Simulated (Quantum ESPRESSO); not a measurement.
**H (I4/mmm): converging a phonon run**

Wanted: convergence of the phonon frequencies of H (I4/mmm).

Calculated with Quantum ESPRESSO 7.5; DFT LDA, scalar-relativistic, plane waves, PseudoDojo norm-conserving pseudopotentials.

## (1) Starting point

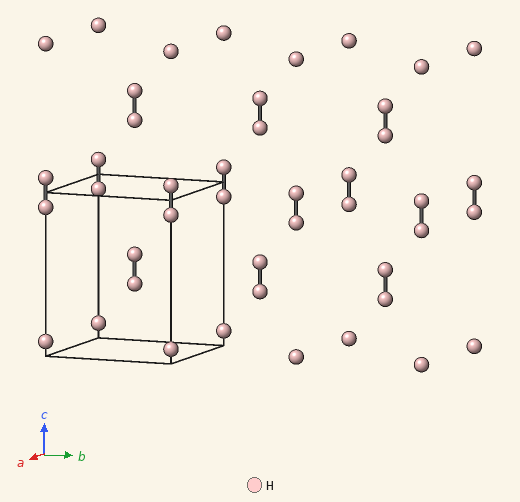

Start, viewed slightly off an axis; hydrogen pink. 1×3×2 cells are drawn. This picture shows the conventional cell, with its axes. Bonds to atoms that aren't drawn are left out. Some periodic images of atoms are drawn too.

## (2) A first look

A cheap run with smearing and empty bands tells whether the crystal has a gap, which decides between fixed occupations and smearing later on.

Input file probe.in:

```
&CONTROL
  calculation = 'scf'
  prefix      = 'x'
  outdir      = './tmp'
  pseudo_dir  = './pseudo'
  tprnfor     = .true.
  tstress     = .true.
  verbosity   = 'high'
/
&SYSTEM
  ibrav       = 0
  nat         = 2
  ntyp        = 1
  ecutwfc     = 74.0
  occupations = 'smearing'
  smearing    = 'gaussian'
  degauss     = 0.01
/
&ELECTRONS
  conv_thr         = 1.0d-07
  mixing_beta      = 0.7
  electron_maxstep = 100
/
ATOMIC_SPECIES
 H       1.0080  H.upf
CELL_PARAMETERS angstrom
    -1.691534470    1.691534470    2.058473990
     1.691534470   -1.691534470    2.058473990
     1.691534470    1.691534470   -2.058473990
ATOMIC_POSITIONS crystal
 H      0.909862290   0.909862290   0.000000000
 H      0.090137710   0.090137710   0.000000000
K_POINTS automatic
 8 8 8 0 0 0
```

Command:

```bash
$ OMP_NUM_THREADS=1 mpirun -n 4 pw.x -nk 4 -in probe.in > probe.out
```

The log of the run:

```text
[banners, grids, parts of the stress and lines that vanish by symmetry left out]
Program PWSCF v.7.5
     Message from routine setup:
     using ibrav=0 with symmetry is DISCOURAGED, use correct ibrav instead
[...]
kinetic-energy cutoff     =      74.0000  Ry
     charge density cutoff     =     296.0000  Ry
     scf convergence threshold =      1.0E-07
[...]
Exchange-correlation= SLA  PW   NOGX NOGC
                           (   1   4   0   0   0   0   0)
[...]
16 Sym. Ops., with inversion, found
[...]
(     0          1          0      )
                  (     0          0          1      )
[...]
( -0.0000000  1.0000000 -0.0000000 )
                  ( -0.0000000 -0.0000000  1.0000000 )
[...]
(     1          0          0      )
                  (    -1         -1         -1      )
[...]
( -0.0000000  0.0000000 -1.0000000 )
[...]
(    -1         -1         -1      )
                  (     0          1          0      )
[...]
( -1.0000000 -0.0000000  0.0000000 )
                  (  0.0000000  0.0000000 -1.0000000 )
[...]
number of k points=    59  Gaussian smearing, width (Ry)=  0.0100
[...]
End of self-consistent calculation
[...]
the Fermi energy is    -4.5565 ev
!    total energy              =      -2.28029613 Ry
[...]
convergence has been achieved in   4 iterations
[...]
atom    1 type  1   force =     0.00000000   -0.00000000   -0.03566148
     atom    2 type  1   force =    -0.00000000    0.00000000    0.03566148
[...]
Total force =     0.050433     Total SCF correction =     0.000072
[...]
total   stress  (Ry/bohr**3)                   (kbar)     P=        8.33
[...]
XML data file, charge density, pseudopotentials, collected wavefunctions

   JOB DONE.
```

The job ended after 2.8 s (4 MPI ranks of Arm Neoverse N1, shared host).

Numbers from this step:

- volume per atom: 11.78 Å³
- pressure: 0.8333 GPa
- gap on the k-mesh: 8.312 eV

A gap of 8.3 eV opens on this mesh, so the crystal is taken as an insulator; the start stands at 0.83 GPa.

## (3) Relaxation

Frequencies change by per cents with a per cent of volume, so the structure is first brought to rest at this level of theory.

Input file relax.in:

```
&CONTROL
  calculation   = 'vc-relax'
  prefix        = 'x'
  outdir        = './tmp'
  pseudo_dir    = './pseudo'
  tprnfor       = .true.
  tstress       = .true.
  forc_conv_thr = 2.0d-05
  etot_conv_thr = 1.0d-07
  nstep         = 40
/
&SYSTEM
  ibrav       = 0
  nat         = 2
  ntyp        = 1
  ecutwfc     = 74.0
  occupations = 'fixed'
  nbnd        = 3
/
&ELECTRONS
  conv_thr         = 1.0d-11
  mixing_beta      = 0.7
  electron_maxstep = 100
/
&IONS
/
&CELL
  press_conv_thr = 0.2
/
ATOMIC_SPECIES
 H       1.0080  H.upf
CELL_PARAMETERS angstrom
    -1.691534470    1.691534470    2.058473990
     1.691534470   -1.691534470    2.058473990
     1.691534470    1.691534470   -2.058473990
ATOMIC_POSITIONS crystal
 H      0.909862290   0.909862290   0.000000000
 H      0.090137710   0.090137710   0.000000000
K_POINTS automatic
 10 10 10 0 0 0
```

Command:

```bash
$ OMP_NUM_THREADS=1 mpirun -n 4 pw.x -nk 4 -in relax.in > relax.out
```

The log of the run:

```text
[banners, grids, parts of the stress and lines that vanish by symmetry left out]
[banner, memory and clock lines left out]
Program PWSCF v.7.5

[...]
kinetic-energy cutoff     =      74.0000  Ry
     charge density cutoff     =     296.0000  Ry
     scf convergence threshold =      1.0E-11
[...]
energy convergence thresh.=      1.0E-07
     force convergence thresh. =      2.0E-05
     press convergence thresh. =      2.0E-01
     Exchange-correlation= SLA  PW   NOGX NOGC
                           (   1   4   0   0   0   0   0)
[...]
16 Sym. Ops., with inversion, found
[...]
number of k points=   102
[...]
End of self-consistent calculation
[...]
highest occupied, lowest unoccupied level (ev):    -7.8360    0.4749
!    total energy              =      -2.28029617 Ry
[...]
convergence has been achieved in   6 iterations
[...]
atom    1 type  1   force =     0.00000000    0.00000000   -0.03572298
     atom    2 type  1   force =    -0.00000000   -0.00000000    0.03572298
     Total force =     0.050520     Total SCF correction =     0.000000
[...]
total   stress  (Ry/bohr**3)                   (kbar)     P=        8.26
[...]
number of bfgs steps    =   0
[...]
CELL_PARAMETERS (angstrom)
[...]
ATOMIC_POSITIONS (crystal)
H                0.9052705910        0.9052705910       -0.0000000000
H                0.0947294090        0.0947294090       -0.0000000000
[...]
New effective cutoffs (rho, wfc):  296.32   74.18
[...]
End of self-consistent calculation
[...]
highest occupied, lowest unoccupied level (ev):    -7.5585    0.3097
!    total energy              =      -2.28087279 Ry
[...]
convergence has been achieved in   5 iterations
[...]
atom    1 type  1   force =    -0.00000000   -0.00000000    0.01841645
     atom    2 type  1   force =     0.00000000    0.00000000   -0.01841645
     Total force =     0.026045     Total SCF correction =     0.000001
[...]
total   stress  (Ry/bohr**3)                   (kbar)     P=      -15.95
[...]
number of bfgs steps    =   1
[...]
CELL_PARAMETERS (angstrom)
[...]
ATOMIC_POSITIONS (crystal)
H                0.9067704536        0.9067704536       -0.0000000000
H                0.0932295464        0.0932295464       -0.0000000000
[...]
New effective cutoffs (rho, wfc):  296.84   74.31
[...]
End of self-consistent calculation
[...]
highest occupied, lowest unoccupied level (ev):    -7.6423    0.3720
!    total energy              =      -2.28119537 Ry
[...]
convergence has been achieved in   5 iterations
[...]
atom    1 type  1   force =     0.00000000    0.00000000    0.00103086
     atom    2 type  1   force =    -0.00000000   -0.00000000   -0.00103086
     Total force =     0.001458     Total SCF correction =     0.000000
[...]
total   stress  (Ry/bohr**3)                   (kbar)     P=       -7.90
[...]
number of bfgs steps    =   2
[...]
CELL_PARAMETERS (angstrom)
[...]
ATOMIC_POSITIONS (crystal)
[...]
New effective cutoffs (rho, wfc):  297.74   74.54
[...]
End of self-consistent calculation
[...]
highest occupied, lowest unoccupied level (ev):    -7.6417    0.3847
!    total energy              =      -2.28123111 Ry
[...]
atom    1 type  1   force =     0.00000000    0.00000000    0.00055712
     atom    2 type  1   force =    -0.00000000   -0.00000000   -0.00055712
     Total force =     0.000788     Total SCF correction =     0.000000
[...]
total   stress  (Ry/bohr**3)                   (kbar)     P=       -0.51
[...]
number of bfgs steps    =  26
[...]
highest occupied, lowest unoccupied level (ev):    -6.1321    1.0664
!    total energy              =      -2.28351746 Ry
[...]
convergence has been achieved in   4 iterations
[...]
atom    1 type  1   force =     0.00000000    0.00000000    0.00043648
     atom    2 type  1   force =    -0.00000000   -0.00000000   -0.00043648
     Total force =     0.000617     Total SCF correction =     0.000000
[...]
total   stress  (Ry/bohr**3)                   (kbar)     P=       -0.40
[...]
number of bfgs steps    =  27
[...]
highest occupied, lowest unoccupied level (ev):    -6.1265    1.0670
!    total energy              =      -2.28351764 Ry
[...]
convergence has been achieved in   4 iterations
[...]
atom    1 type  1   force =     0.00000000    0.00000000    0.00028516
     atom    2 type  1   force =    -0.00000000   -0.00000000   -0.00028516
     Total force =     0.000403     Total SCF correction =     0.000000
[...]
total   stress  (Ry/bohr**3)                   (kbar)     P=       -0.26
[...]
number of bfgs steps    =  28
[...]
New effective cutoffs (rho, wfc):  427.93  107.10
[...]
highest occupied, lowest unoccupied level (ev):    -6.1182    1.0680
!    total energy              =      -2.28351777 Ry
[...]
convergence has been achieved in   4 iterations
[...]
Total force =     0.000088     Total SCF correction =     0.000000
[...]
total   stress  (Ry/bohr**3)                   (kbar)     P=       -0.06
[...]
number of bfgs steps    =  29
[...]
CELL_PARAMETERS (angstrom)
[...]
ATOMIC_POSITIONS (crystal)
[...]
New effective cutoffs (rho, wfc):  427.88  107.09
[...]
End of self-consistent calculation
[...]
highest occupied, lowest unoccupied level (ev):    -6.1160    1.0682
!    total energy              =      -2.28351777 Ry
[...]
convergence has been achieved in   4 iterations
[...]
Total force =     0.000000     Total SCF correction =     0.000000
[...]
total   stress  (Ry/bohr**3)                   (kbar)     P=        0.00
[...]
bfgs converged in  31 scf cycles and  30 bfgs steps
[...]
End of BFGS Geometry Optimization
     Final enthalpy           =      -2.2835177740 Ry
     File ./tmp/x.bfgs deleted, as requested
[...]
CELL_PARAMETERS (angstrom)
[...]
ATOMIC_POSITIONS (crystal)
H                0.9001808384        0.9001808384        0.0000000000
H                0.0998191616        0.0998191616        0.0000000000
[...]
Final scf calculation at the relaxed structure.
[...]
kinetic-energy cutoff     =      74.0000  Ry
     charge density cutoff     =     296.0000  Ry
     scf convergence threshold =      1.3E-13
[...]
press convergence thresh. =      2.0E-01
     Exchange-correlation= SLA  PW   NOGX NOGC
                           (   1   4   0   0   0   0   0)
[...]
16 Sym. Ops., with inversion, found
[...]
number of k points=   102
[...]
End of self-consistent calculation
[...]
highest occupied, lowest unoccupied level (ev):    -6.1158    1.0683
!    total energy              =      -2.28349379 Ry
[...]
convergence has been achieved in   7 iterations
[...]
atom    1 type  1   force =    -0.00000000   -0.00000000   -0.00000744
     atom    2 type  1   force =     0.00000000    0.00000000    0.00000744
     Total force =     0.000011     Total SCF correction =     0.000000
[...]
total   stress  (Ry/bohr**3)                   (kbar)     P=       -0.30
[...]
XML data file, charge density, pseudopotentials, collected wavefunctions
```

Elapsed: 64 s, on 4 MPI ranks.

Relaxation path (22 of 32):

```
step  energy less that of the first step (eV)  largest force (eV/Å)  pressure (GPa)  volume (Å³)
   1                                   0.0000                0.9185            0.83        23.56
   2                                  -0.0078                0.4735           -1.59        23.66
   4                                  -0.0127                0.0390           -0.67        23.43
   5                                  -0.0134                0.0835           -0.60        23.27
   7                                  -0.0157                0.1687           -0.44        22.70
   8                                  -0.0178                0.2192           -0.34        22.20
  10                                  -0.0250                0.3585           -0.01        20.39
  11                                  -0.0305                0.4601            0.34        18.86
  13                                  -0.0381                0.5646            1.35        15.62
  14                                  -0.0409                0.3711            1.04        15.18
  16                                  -0.0432                0.0105            0.00        15.26
  17                                  -0.0432                0.0177           -0.03        15.27
  19                                  -0.0433                0.0309           -0.07        15.28
  20                                  -0.0433                0.0377           -0.09        15.28
  22                                  -0.0434                0.0516           -0.14        15.30
  23                                  -0.0436                0.0564           -0.15        15.30
  25                                  -0.0438                0.0386           -0.12        15.30
  26                                  -0.0438                0.0243           -0.08        15.29
  28                                  -0.0438                0.0112           -0.04        15.27
  29                                  -0.0438                0.0073           -0.03        15.26
  31                                  -0.0438                0.0000            0.00        15.25
  32                                  -0.0435                0.0002           -0.03        15.25
```

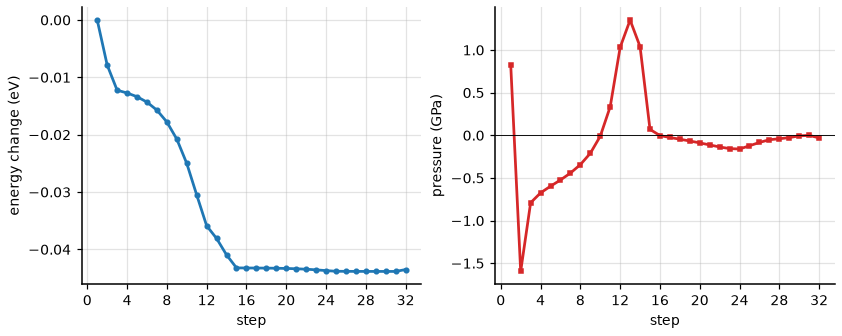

Energy and pressure along the relaxation.

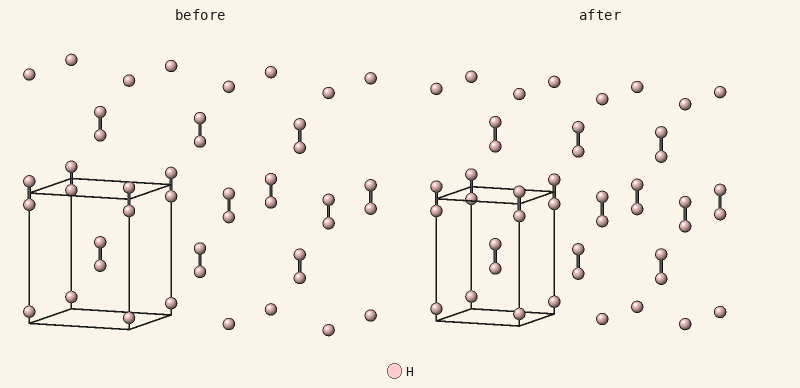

The structure before and after the relaxation, drawn at the same scale. Bonds to atoms that aren't drawn are left out.

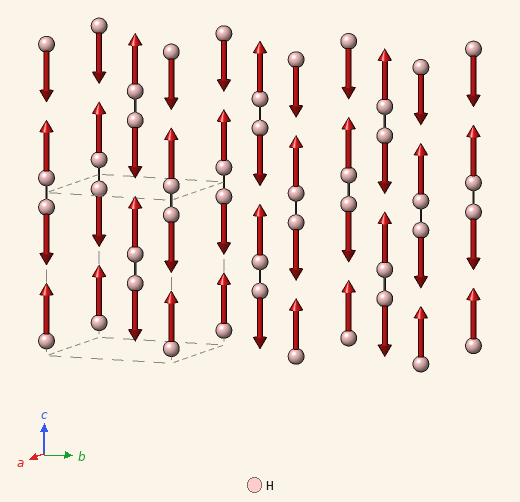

Displacements in the relaxation, exaggerated, measured against the changing cell; the longest in the cell stands for 0.04 Å. Bonds to atoms that aren't drawn are left out. 1×3×2 conventional cells are drawn. Some periodic images of atoms are drawn too.

```csv
cell as run,before,after,change
a (Å),3.156,2.770,-12.2 %
b (Å),3.156,2.770,-12.2 %
c (Å),3.156,2.770,-12.2 %
α (°),115.18,119.00,+3.3 %
β (°),115.18,119.00,+3.3 %
γ (°),98.58,91.74,-6.9 %
volume (Å³/atom),11.78,7.62,-35.3 %
```

The atoms that moved most (Å, as changes of fractional coordinates times the final cell):

| atom | dx | dy | dz | length |
| --- | --- | --- | --- | --- |
| H1 | 0.000 | 0.000 | -0.037 | 0.037 |
| H2 | 0.000 | 0.000 | 0.037 | 0.037 |

Final coordinates:

```
CELL_PARAMETERS angstrom
-1.40589 1.40589 1.92867
1.40589 -1.40589 1.92867
1.40589 1.40589 -1.92867
ATOMIC_POSITIONS crystal
H 0.90018 0.90018 0.00000
H 0.09982 0.09982 0.00000
```

The last row of the table of steps is pw.x's closing run on a basis chosen anew for the final cell, so its energy can jump.

This step gave:

* volume per atom: 7.624 Å³
* pressure: -0.03 GPa
* gap on the k-mesh: 7.184 eV

The volume changes by -35.3 % from the cell with which this run began.

## (4) Ground state

Perturbation theory inherits every error of the wavefunctions, so the threshold is set near the limit of the arithmetic. With a gap, occupations are fixed, which also allows the response to an electric field.

Input file scf.in:

```
&CONTROL
  calculation = 'scf'
  prefix      = 'x'
  outdir      = './tmp'
  pseudo_dir  = './pseudo'
  tprnfor     = .true.
  tstress     = .true.
/
&SYSTEM
  ibrav       = 0
  nat         = 2
  ntyp        = 1
  ecutwfc     = 74.0
  occupations = 'fixed'
  nbnd        = 3
/
&ELECTRONS
  conv_thr         = 1.0d-12
  mixing_beta      = 0.7
  electron_maxstep = 100
/
ATOMIC_SPECIES
 H       1.0080  H.upf
CELL_PARAMETERS angstrom
    -1.405886566    1.405886566    1.928668408
     1.405886566   -1.405886566    1.928668408
     1.405886566    1.405886566   -1.928668408
ATOMIC_POSITIONS crystal
 H      0.900180838   0.900180838   0.000000000
 H      0.099819162   0.099819162   0.000000000
K_POINTS automatic
 12 12 12 0 0 0
```

Command:

```bash
$ OMP_NUM_THREADS=1 mpirun -n 4 pw.x -nk 4 -in scf.in > scf.out
```

The log of the run:

```text
[banners, grids, parts of the stress and lines that vanish by symmetry left out]
[banner, memory and clock lines left out]
Program PWSCF v.7.5

[...]
kinetic-energy cutoff     =      74.0000  Ry
     charge density cutoff     =     296.0000  Ry
     scf convergence threshold =      1.0E-12
[...]
Exchange-correlation= SLA  PW   NOGX NOGC
                           (   1   4   0   0   0   0   0)
[...]
16 Sym. Ops., with inversion, found
[...]
number of k points=   163
[...]
End of self-consistent calculation
[...]
highest occupied, lowest unoccupied level (ev):    -6.1158    1.0683
!    total energy              =      -2.28349383 Ry
[...]
convergence has been achieved in   7 iterations
[...]
atom    1 type  1   force =     0.00000000    0.00000000   -0.00000768
     atom    2 type  1   force =    -0.00000000   -0.00000000    0.00000768
     Total force =     0.000011     Total SCF correction =     0.000000
[...]
total   stress  (Ry/bohr**3)                   (kbar)     P=       -0.30
[...]
XML data file, charge density, pseudopotentials, collected wavefunctions
```

Run time: 3.8 s. Hardware: 4 MPI ranks; 15 s of CPU time.

The cell stands at -0.03 GPa, close enough for phonons.

(Continued in part 2 of 8.)

[Host names and launcher messages were left out of these logs when they were recorded.]

[Logs are printed without paths, hosts, clocks, repeated set-up lines and the standing remarks that a program may print on its own settings, such as how far it seeks lower states.]

[Hosts, paths, dates, database ids (printed as entryN), source tags and the programs' standing remarks are cut or masked in the printed files.]
